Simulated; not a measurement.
**Geometry relaxation, with input and output: Zr₅Al₄ (part 1 of 2)**

Zr₅Al₄ (P6₃/mcm, 18 atoms in the cell), computed with DFT PBE, scalar-relativistic, plane waves, PAW, no spin polarisation.

The structure derives from a Materials Project entry. Figures and captions count atoms from 1; the log counts them from 0 in places.

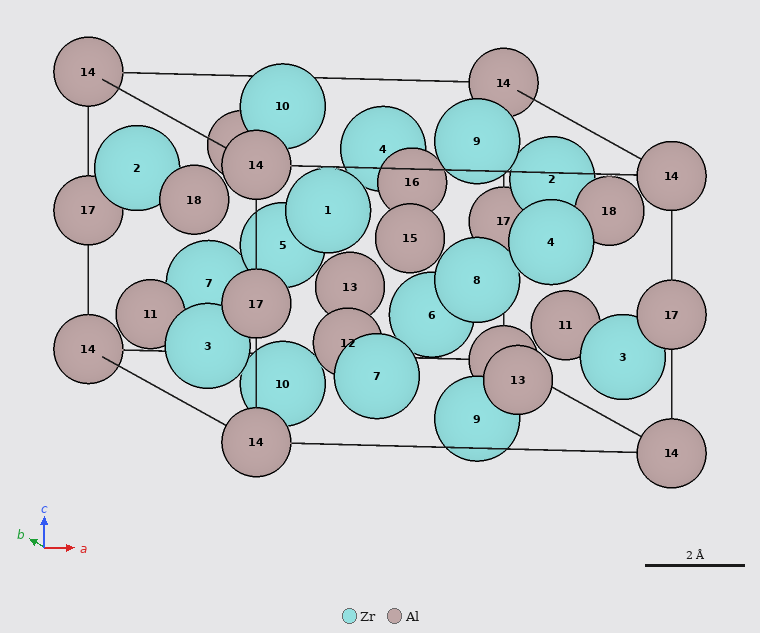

Figure 1. The starting structure (spheres-only view of the cell of the calculation, seen slightly off an axis; atoms are numbered from 1 in the order of the input).

Input:
```yaml
crystal:
  lattice:
    - [8.4595218439, 0.0, 0.0]
    - [-4.2297609219, 7.3261608207, 0.0]
    - [0.0, 0.0, 5.7930674782]
  atoms:
    - { symbol: Zr, position: [0.2900771156, 0.2900771156, 0.75] }
    - { symbol: Zr, position: [0.0, 0.7099228844, 0.75] }
    - { symbol: Zr, position: [0.0, 0.2900771156, 0.25] }
    - { symbol: Zr, position: [0.7099228844, 0.0, 0.75] }
    - { symbol: Zr, position: [0.3333333333, 0.6666666667, 0.5] }
    - { symbol: Zr, position: [0.7099228844, 0.7099228844, 0.25] }
    - { symbol: Zr, position: [0.2900771156, 0.0, 0.25] }
    - { symbol: Zr, position: [0.6666666667, 0.3333333333, 0.5] }
    - { symbol: Zr, position: [0.6666666667, 0.3333333333, 0.0] }
    - { symbol: Zr, position: [0.3333333333, 0.6666666667, 0.0] }
    - { symbol: Al, position: [0.0, 0.6300574728, 0.25] }
    - { symbol: Al, position: [0.3699425272, 0.3699425272, 0.25] }
    - { symbol: Al, position: [0.6300574728, 0.0, 0.25] }
    - { symbol: Al, position: [0.0, 0.0, 0.0] }
    - { symbol: Al, position: [0.3699425272, 0.0, 0.75] }
    - { symbol: Al, position: [0.6300574728, 0.6300574728, 0.75] }
    - { symbol: Al, position: [0.0, 0.0, 0.5] }
    - { symbol: Al, position: [0.0, 0.3699425272, 0.75] }
basis:
  ecutwfc: 420
kpoints:
  mp_grid: { grid: [6, 6, 6] }
hamiltonian:
  xc: pbe
scf:
  occupations: { method: fermi_dirac, width: 0.15 }
output:
  forces: true
  stress: true
  eigenvalues: true
relax:
  adjacent_minimum: "off"
  f_tol: 0.001
  max_steps: 60
  cell: { stress_tol: 0.01 }
```

Hardware: 8 threads of Intel Xeon @ 2.70GHz, 189 GiB of memory available, shared host.

Run as:
```bash
dft run input.yaml --threads 8 --pin off --max-ram 22528MiB --backend cpu --events-out ev --progress --plain --runs-dir out
```

The program's output:
```
band count auto-derived: 93 (N_el = 144.0; filled up to band 72; 90 by the electrons, moments and atoms)
Engine: dft, x86_64-unknown-linux-gnu
Pseudopotentials: kind: paw
Pseudopotential: Zr, paw, valence charge 12, recommended cutoff 420 eV (normal), Zr.paw
Pseudopotential: Al, paw, valence charge 3, recommended cutoff 420 eV (normal), Al.paw
Functional definition: PBE
  parameter kappa = 0.804
  parameter beta = 0.06672455060314922
  exchange = pbe_x(kappa = kappa, mu = beta*pi^2/3)
  correlation = pbe_c(beta = beta)
Crystal: 18 atoms, lattice volume = 359.030 Å³
Basis set: ecut = 420 eV, 7009 PW (Γ), exchange–correlation on 120×120×80 points (8 copies of the dense FFT grid, shifted against one another)
Bands: 93, of which v1, the nominal top of the filled ones, is band 72 counted from 1 (71 counted from 0)
Symmetry: 24 space group operations
Space group: P63/mcm (ITA 193), of the structure as read, at distance tolerance 7.1e-5 Å
k-points: 28 of 216
Non-local potential: Zr, projectors of the file, l = 0: 3, l = 1: 2, l = 2: 2, l = 3: 2
Non-local potential: Al, projectors of the file, l = 0: 2, l = 1: 2, l = 2: 1
PAW form: soft (Blöchl's): semilocal exchange-correlation on the pseudo side does not see the compensation charge
PAW one-centre angular grid: Zr, 590 points (default); XC on 64 Gauss nodes
PAW one-centre angular grid: Al, 110 points (default); XC on 64 Gauss nodes
Initial density: superposition of atomic densities (neutral atoms: chi_scale 0, normalization atom), corrected by the library's trained network
Initial wavefunctions: pseudopotential atomic-orbital guess
Functional: x = pbe(κ = 0.804, μ = 0.2195149727645171), c = pbe(β = 0.06672455060314922)
SCF iter   1: F=—  HF=-46146.562926 eV  |F-HF|=—  |Δ(HF+E_count)|=         —  Δρ=4.27e-3  dr2=3.94e-1  ethr=1.77e-3  ⟨swp⟩=6.2  Hψ=10668  notcnv=0
preconditioner: auto → Kerker (q_TF=auto, 2.343 Å⁻¹)  [metal: Δε(μ)=0.005 eV  Ē_g=4.078 eV  σ=0.150 eV  W_gap=0.01  n_scr=82 (ndim 8)  ℏωp=15.7 eV  f_vac=0.000  D(μ)=15.11/eV (n_scr^D=124)]
SCF iter   2: F=—  HF=-46146.526623 eV  |F-HF|=—  |Δ(HF+E_count)|=   3.63e-2  Δρ=2.29e-3  dr2=9.34e-2  ethr=2.73e-4  ⟨swp⟩=1.0  Hψ=2996  notcnv=0
SCF iter   3: F=—  HF=-46146.512917 eV  |F-HF|=—  |Δ(HF+E_count)|=   1.37e-2  Δρ=7.32e-4  dr2=1.24e-2  ethr=6.48e-5  ⟨swp⟩=2.0  Hψ=3295  notcnv=0
SCF iter   4: F=—  HF=-46146.511463 eV  |F-HF|=—  |Δ(HF+E_count)|=   1.45e-3  Δρ=2.02e-4  dr2=1.74e-4  ethr=8.61e-6  ⟨swp⟩=2.0  Hψ=2960  notcnv=0
SCF iter   5: F=—  HF=-46146.511419 eV  |F-HF|=—  |Δ(HF+E_count)|=   4.43e-5  Δρ=4.61e-5  dr2=6.62e-6  ethr=1.21e-7  ⟨swp⟩=2.0  Hψ=4788  notcnv=0
SCF iter   6: F=—  HF=-46146.510964 eV  |F-HF|=—  |Δ(HF+E_count)|=   4.55e-4  Δρ=7.56e-6  dr2=3.00e-7  ethr=4.59e-9  ⟨swp⟩=2.0  Hψ=3889  notcnv=0
SCF iter   7: F=-46146.510964 eV  HF=-46146.510964 eV  |F-HF|=4.05e-9  |Δ(HF+E_count)|=   3.79e-8  Δρ=1.21e-6  dr2=7.03e-9  ethr=6.94e-11  ⟨swp⟩=7.4  Hψ=8865  notcnv=0
SCF 1 converged in 7 iterations: F = -46146.510964 eV  dr2 = 7.03e-9
  greatest PAW one-centre occupation: 0.996 electrons in one spin orbital (limit 2), on the Zr atom at site 9 (counted from 0), in its partial waves of l = 0
relax step   1: F+E_penalty+E_count = -46146.51096394 eV  Δ(F+E_penalty+E_count) = +0.000e0 eV  max|allowed force component| = 9.910e-2 eV/Å  Δτ_max = 0.0000 Å  P = +0.283 GPa  Ω = 359.030 Å³  (7 SCF iters, dr2 threshold 1.00e-7 eV, accepted)
Crystal: 18 atoms, lattice volume = 362.228 Å³
Basis set: ecut = 420 eV, 7081 PW (Γ), exchange–correlation on 120×120×80 points (8 copies of the dense FFT grid, shifted against one another)
Initial density: handed on by an earlier stage of this run
Initial wavefunctions: those handed on with the density
iter 1 solved again at ethr=1.28e-4 eV; its pass at ethr=3.10e-3 eV (dr2=1.85e-1 eV) is discarded
SCF iter   1: F=—  HF=-46146.542518 eV  |F-HF|=—  |Δ(HF+E_count)|=         —  Δρ=2.57e-3  dr2=1.96e-1  ethr=1.28e-4  ⟨swp⟩=1.1  Hψ=9657  notcnv=0
preconditioner: auto → Kerker (q_TF=auto, 2.339 Å⁻¹)  [metal: Δε(μ)=0.012 eV  Ē_g=4.070 eV  σ=0.150 eV  W_gap=0.02  n_scr=82 (ndim 8)  ℏωp=15.6 eV  f_vac=0.000  D(μ)=16.46/eV (n_scr^D=148)]
SCF iter   2: F=—  HF=-46146.528352 eV  |F-HF|=—  |Δ(HF+E_count)|=   1.42e-2  Δρ=1.48e-3  dr2=7.03e-2  ethr=1.28e-4  ⟨swp⟩=1.0  Hψ=2604  notcnv=0
SCF iter   3: F=—  HF=-46146.520025 eV  |F-HF|=—  |Δ(HF+E_count)|=   8.33e-3  Δρ=2.42e-4  dr2=5.12e-4  ethr=4.88e-5  ⟨swp⟩=2.0  Hψ=3275  notcnv=0
SCF iter   4: F=—  HF=-46146.519447 eV  |F-HF|=—  |Δ(HF+E_count)|=   5.78e-4  Δρ=4.95e-5  dr2=3.48e-5  ethr=3.56e-7  ⟨swp⟩=2.0  Hψ=3686  notcnv=0
SCF iter   5: F=—  HF=-46146.519441 eV  |F-HF|=—  |Δ(HF+E_count)|=   5.29e-6  Δρ=1.29e-5  dr2=1.92e-6  ethr=2.42e-8  ⟨swp⟩=2.0  Hψ=3532  notcnv=0
SCF iter   6: F=-46146.519441 eV  HF=-46146.519441 eV  |F-HF|=2.77e-8  |Δ(HF+E_count)|=   1.85e-7  Δρ=2.46e-6  dr2=4.32e-8  ethr=4.26e-10  ⟨swp⟩=6.8  Hψ=9232  notcnv=0
SCF 2 converged in 6 iterations: F = -46146.519441 eV  dr2 = 4.32e-8
relax step   2: F+E_penalty+E_count = -46146.51944107 eV  Δ(F+E_penalty+E_count) = -8.477e-3 eV  max|allowed force component| = 2.200e-2 eV/Å  Δτ_max = 0.0317 Å  P = -0.472 GPa  Ω = 362.228 Å³  energy of the carried Pulay correction = -6.765e-4 eV  (6 SCF iters, dr2 threshold 6.14e-7 eV, accepted)
Crystal: 18 atoms, lattice volume = 360.281 Å³
Basis set: ecut = 420 eV, 7021 PW (Γ), exchange–correlation on 120×120×80 points (8 copies of the dense FFT grid, shifted against one another)
iter 1 solved again at ethr=1.45e-6 eV; its pass at ethr=3.10e-3 eV (dr2=2.09e-3 eV) is discarded
SCF iter   1: F=—  HF=-46146.523111 eV  |F-HF|=—  |Δ(HF+E_count)|=         —  Δρ=3.02e-4  dr2=2.16e-3  ethr=1.45e-6  ⟨swp⟩=3.0  Hψ=11144  notcnv=0
preconditioner: auto → Kerker (q_TF=auto, 2.342 Å⁻¹)  [metal: Δε(μ)=0.012 eV  Ē_g=4.079 eV  σ=0.150 eV  W_gap=0.02  n_scr=82 (ndim 8)  ℏωp=15.7 eV  f_vac=0.000  D(μ)=16.10/eV (n_scr^D=148)]
SCF iter   2: F=—  HF=-46146.522928 eV  |F-HF|=—  |Δ(HF+E_count)|=   1.83e-4  Δρ=1.56e-4  dr2=6.01e-4  ethr=1.45e-6  ⟨swp⟩=1.0  Hψ=2604  notcnv=0
SCF iter   3: F=—  HF=-46146.522393 eV  |F-HF|=—  |Δ(HF+E_count)|=   5.35e-4  Δρ=2.94e-5  dr2=7.58e-6  ethr=4.17e-7  ⟨swp⟩=2.0  Hψ=2795  notcnv=0
iter 4 did not close the SCF: its close was put off for the readings that it lacked (scf_convergence_deferred on its scf_iter line)
SCF iter   4: F=-46146.522391 eV  HF=-46146.522391 eV  |F-HF|=2.06e-8  |Δ(HF+E_count)|=   1.11e-6  Δρ=4.97e-6  dr2=6.62e-8  ethr=5.27e-9  ⟨swp⟩=2.0  Hψ=3593  notcnv=0
iter 5 did not close the SCF: its close was put off for the readings that it lacked (scf_convergence_deferred on its scf_iter line)
SCF iter   5: F=-46146.522391 eV  HF=-46146.522391 eV  |F-HF|=1.20e-9  |Δ(HF+E_count)|=   1.63e-8  Δρ=1.04e-6  dr2=3.80e-9  ethr=4.60e-11  ⟨swp⟩=2.1  Hψ=4758  notcnv=0
SCF iter   6: F=-46146.522391 eV  HF=-46146.522391 eV  |F-HF|=3.64e-11  |Δ(HF+E_count)|=  4.22e-10  Δρ=2.17e-7  dr2=1.64e-10  ethr=2.64e-12  ⟨swp⟩=1.1  Hψ=6152  notcnv=0
SCF 3 converged in 6 iterations: F = -46146.522391 eV  dr2 = 1.64e-10
  greatest PAW one-centre occupation: 0.996 electrons in one spin orbital (limit 2), on the Zr atom at site 7 (counted from 0), in its partial waves of l = 0
relax step   3: F+E_penalty+E_count = -46146.52239146 eV  Δ(F+E_penalty+E_count) = -2.950e-3 eV  max|allowed force component| = 1.290e-2 eV/Å  Δτ_max = 0.0038 Å  P = +0.087 GPa  Ω = 360.281 Å³  energy of the carried Pulay correction = -2.654e-4 eV  (6 SCF iters, dr2 threshold 6.74e-7 eV, accepted)
Crystal: 18 atoms, lattice volume = 360.529 Å³
iter 1 solved again at ethr=1.88e-7 eV; its pass at ethr=3.10e-3 eV (dr2=2.71e-4 eV) is discarded
SCF iter   1: F=—  HF=-46146.523041 eV  |F-HF|=—  |Δ(HF+E_count)|=         —  Δρ=1.31e-4  dr2=2.99e-4  ethr=1.88e-7  ⟨swp⟩=2.0  Hψ=9624  notcnv=0
preconditioner: auto → Kerker (q_TF=auto, 2.341 Å⁻¹)  [metal: Δε(μ)=0.014 eV  Ē_g=4.078 eV  σ=0.150 eV  W_gap=0.02  n_scr=82 (ndim 8)  ℏωp=15.6 eV  f_vac=0.000  D(μ)=16.09/eV (n_scr^D=148)]
SCF iter   2: F=—  HF=-46146.523023 eV  |F-HF|=—  |Δ(HF+E_count)|=   1.77e-5  Δρ=7.89e-5  dr2=1.17e-4  ethr=1.88e-7  ⟨swp⟩=1.0  Hψ=2604  notcnv=0
SCF iter   3: F=—  HF=-46146.523007 eV  |F-HF|=—  |Δ(HF+E_count)|=   1.57e-5  Δρ=1.08e-5  dr2=7.26e-7  ethr=8.13e-8  ⟨swp⟩=2.0  Hψ=3363  notcnv=0
SCF iter   4: F=—  HF=-46146.522528 eV  |F-HF|=—  |Δ(HF+E_count)|=   4.79e-4  Δρ=2.97e-6  dr2=9.74e-8  ethr=5.04e-10  ⟨swp⟩=2.0  Hψ=3724  notcnv=0
iter 5 did not close the SCF: its close was put off for the readings that it lacked (scf_convergence_deferred on its scf_iter line)
SCF iter   5: F=-46146.522528 eV  HF=-46146.522528 eV  |F-HF|=1.03e-9  |Δ(HF+E_count)|=   1.65e-8  Δρ=7.90e-7  dr2=2.45e-9  ethr=6.76e-11  ⟨swp⟩=2.0  Hψ=3521  notcnv=0
SCF iter   6: F=-46146.522528 eV  HF=-46146.522528 eV  |F-HF|=5.82e-11  |Δ(HF+E_count)|=  5.09e-10  Δρ=1.43e-7  dr2=1.20e-10  ethr=1.70e-12  ⟨swp⟩=2.1  Hψ=6837  notcnv=0
SCF 4 converged in 6 iterations: F = -46146.522528 eV  dr2 = 1.20e-10
relax step   4: F+E_penalty+E_count = -46146.52252802 eV  Δ(F+E_penalty+E_count) = -1.366e-4 eV  max|allowed force component| = 6.089e-4 eV/Å  Δτ_max = 0.0027 Å  P = -0.001 GPa  Ω = 360.529 Å³  energy of the carried Pulay correction = -3.179e-4 eV  (6 SCF iters, dr2 threshold 2.86e-8 eV, accepted)
Initial wavefunctions: pseudopotential atomic-orbital guess (no wavefunctions were taken with the density)
iter 1 solved again at ethr=3.32e-8 eV; its pass at ethr=3.10e-3 eV (dr2=4.79e-5 eV) is discarded
SCF iter   1: F=—  HF=-46146.523341 eV  |F-HF|=—  |Δ(HF+E_count)|=         —  Δρ=7.25e-6  dr2=3.72e-8  ethr=3.32e-8  ⟨swp⟩=3.6  Hψ=18351  notcnv=0
preconditioner: auto → Kerker (q_TF=auto, 2.341 Å⁻¹)  [metal: Δε(μ)=0.013 eV  Ē_g=4.078 eV  σ=0.150 eV  W_gap=0.02  n_scr=82 (ndim 8)  ℏωp=15.6 eV  f_vac=0.000  D(μ)=16.11/eV (n_scr^D=148)]
SCF iter   2: F=—  HF=-46146.522857 eV  |F-HF|=—  |Δ(HF+E_count)|=   4.84e-4  Δρ=3.79e-6  dr2=4.92e-9  ethr=2.58e-11  ⟨swp⟩=2.9  Hψ=5173  notcnv=0
SCF iter   3: F=—  HF=-46146.522857 eV  |F-HF|=—  |Δ(HF+E_count)|=   6.22e-8  Δρ=1.87e-6  dr2=1.63e-9  ethr=3.42e-12  ⟨swp⟩=1.1  Hψ=2652  notcnv=0
SCF iter   4: F=—  HF=-46146.522857 eV  |F-HF|=—  |Δ(HF+E_count)|=   1.90e-8  Δρ=1.17e-7  dr2=8.29e-11  ethr=1.13e-12  ⟨swp⟩=2.1  Hψ=3743  notcnv=0
SCF iter   5: F=—  HF=-46146.522857 eV  |F-HF|=—  |Δ(HF+E_count)|=  1.46e-11  Δρ=5.17e-8  dr2=2.04e-11  ethr=1.00e-12  ⟨swp⟩=1.0  Hψ=2604  notcnv=0
iter 6 did not close the SCF: its close was put off for the readings that it lacked (scf_convergence_deferred on its scf_iter line)
SCF iter   6: F=-46146.522857 eV  HF=-46146.522857 eV  |F-HF|=1.46e-11  |Δ(HF+E_count)|=    0.00e0  Δρ=1.84e-8  dr2=2.44e-12  ethr=1.00e-12  ⟨swp⟩=1.0  Hψ=2604  notcnv=0
iter 7 did not close the SCF: its close was put off for the readings that it lacked (scf_convergence_deferred on its scf_iter line)
SCF iter   7: F=-46146.522857 eV  HF=-46146.522857 eV  |F-HF|=0.00e0  |Δ(HF+E_count)|=    0.00e0  Δρ=6.68e-9  dr2=3.17e-13  ethr=1.00e-12  ⟨swp⟩=1.0  Hψ=2604  notcnv=0
iter 8 did not close the SCF: its close was put off for the readings that it lacked (scf_convergence_deferred on its scf_iter line)
SCF iter   8: F=-46146.522857 eV  HF=-46146.522857 eV  |F-HF|=0.00e0  |Δ(HF+E_count)|=    0.00e0  Δρ=1.03e-9  dr2=7.12e-15  ethr=1.00e-12  ⟨swp⟩=1.0  Hψ=2604  notcnv=0
iter 9 did not close the SCF: its close was put off for the readings that it lacked (scf_convergence_deferred on its scf_iter line)
SCF iter   9: F=-46146.522857 eV  HF=-46146.522857 eV  |F-HF|=0.00e0  |Δ(HF+E_count)|=  7.28e-12  Δρ=1.40e-10  dr2=7.07e-17  ethr=1.00e-12  ⟨swp⟩=1.0  Hψ=2604  notcnv=0
SCF iter  10: F=-46146.522857 eV  HF=-46146.522857 eV  |F-HF|=1.46e-11  |Δ(HF+E_count)|=  7.28e-12  Δρ=4.34e-11  dr2=2.79e-17  ethr=1.00e-12  ⟨swp⟩=2.5  Hψ=6710  notcnv=0
SCF 5 converged in 10 iterations: F = -46146.522857 eV  dr2 = 2.79e-17
relax step   5: F+E_penalty+E_count = -46146.52285729 eV  Δ(F+E_penalty+E_count) = -3.293e-4 eV  max|allowed force component| = 6.005e-4 eV/Å  Δτ_max = 0.0000 Å  P = +0.000 GPa  Ω = 360.529 Å³  stress off target by 2.82e-3 GPa  SCF on the basis re-selected at this cell (its energy is not comparable with the rows above)  (10 SCF iters)
```

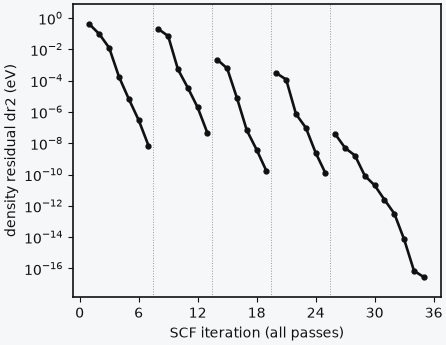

Figure 2. Convergence of the self-consistent field: density residual dr2 against the SCF iteration. The dotted lines part the SCF passes of the relaxation: geometry steps, rejected trials and re-solves on a re-selected basis. The 5 passes take 6 to 10 iterations each, 35 in all.

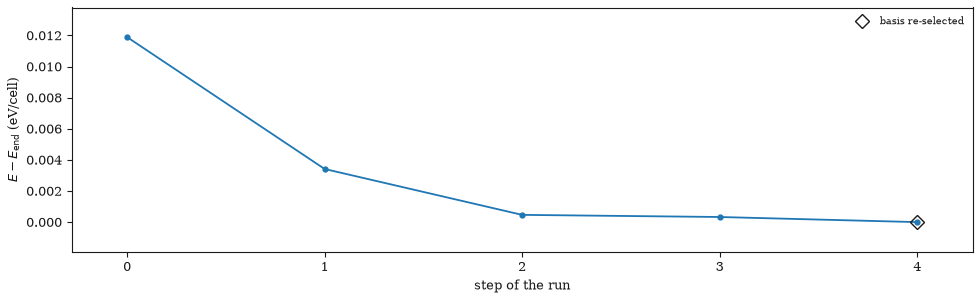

Figure 3. Progress of the relaxation, step by step (the first geometry is step 0 here and step 1 in the log).

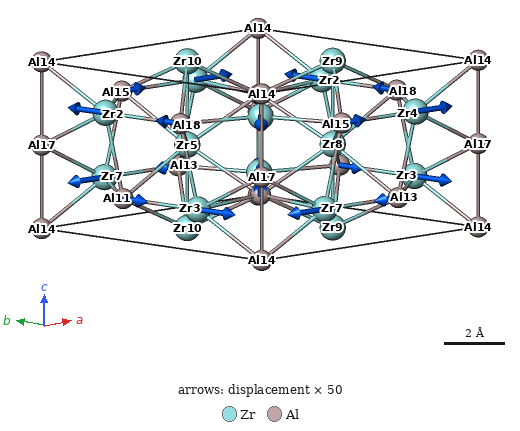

Figure 4. The starting structure with the displacements (without the part carried along by the change of the cell) as blue arrows, magnified 50 times (ball-and-stick view of the cell of the calculation, seen at an oblique angle). The largest moves relative to the cell, 0.029 Å, are those of Zr1, Zr2, Zr3, Zr4, Zr6 and Zr7. Largest moves by element: Zr 0.029 Å, Al 0.019 Å. The drawn cell changes as follows: a = b 8.460 → 8.467 Å (+0.1 %), c 5.793 → 5.806 Å (+0.2 %); the volume changes by +0.4 %. Among the contacts that change: Zr1–Al14 2.849 → 2.828 Å, Zr1–Al12 2.974 → 2.992 Å, Zr1–Al16 2.876 → 2.889 Å, Al14–Al17 2.897 → 2.903 Å. The space group stays P6_3/mcm (No. 193). The energy falls by 11.6 meV per cell of the calculation in 3 geometry steps. The largest force component goes from 0.099 to 0.0006 eV/Å. The pressure goes from 0.28 to 0.00 GPa. A last SCF at the same geometry on a re-selected plane-wave basis shifts the energy by −0.3 meV per cell of the calculation. (Atoms are counted from 1 in the order of the input.)

```
basis re-selected at this cell: Δ(F+E_penalty+E_count) = -3.293e-4 eV, ΔP = +0.001 GPa vs the last step (what re-selecting the basis moved, of the pressure what is left beyond the Pulay correction that the steps carried, after the strain that the cell walked since its last selection, with what the two solves' SCF thresholds leave and, on support functions, any second-order correction that the steps lacked; it is no measure of the basis error at this ecutwfc). This SCF's stress stands 2.82e-3 GPa from its target on what of the cell is left free (relax.cell.stress_tol is 1.00e-2 GPa) and its largest allowed force component is 6.00e-4 eV/Å (relax.f_tol is 1.00e-3 eV/Å): within both
SCF converged after 10 iterations
Free energy (F): -46146.522857 eV
Harris-Foulkes:  -46146.522857 eV  (|F-HF|=1.46e-11)
Internal energy: -46145.338092 eV  (E = F + TS)
E sigma→0 (E₀):  -46145.930475 eV
Entropy (-TS):   -1.184765 eV (-65.820 meV/atom)
Fermi energy:    11.476647 eV
--- Per-component energies (eV) ---
  E_band       = -1062.795677
  E_kinetic    = 3509.700724
  E_local      = -7587.212768  (includes V_loc(G=0)·N_el)
  E_nonlocal   = 886.928989
  E_hartree    = 2552.076764
  E_xc         = -1934.688317
  E_vxc        = -2141.082306  (∫ρ·V_xc dr)
  E_paw        = -33281.322280  (= ΣΔE_a)
  E_vpaw       = -835.284072  (= ΣTr[D̂ρ^β])
  E_aug_tail   = 0.000229  (compensation charges beyond the density's cutoff)
  E_ewald      = -10290.821433
  E_smearing   = -1.184765  (= −TS)
  E_closure    = 0.000000  (closes the sum)
  Σ components = -46146.522857   (vs F -46146.522857, Δ=0.00e0)
```

Cost: the PBE cell relaxation behind this (18 atoms in its input) took 63 s of wall time on 8 threads of Intel Xeon at 2.7 GHz. The machine was shared, and the program was a development build.
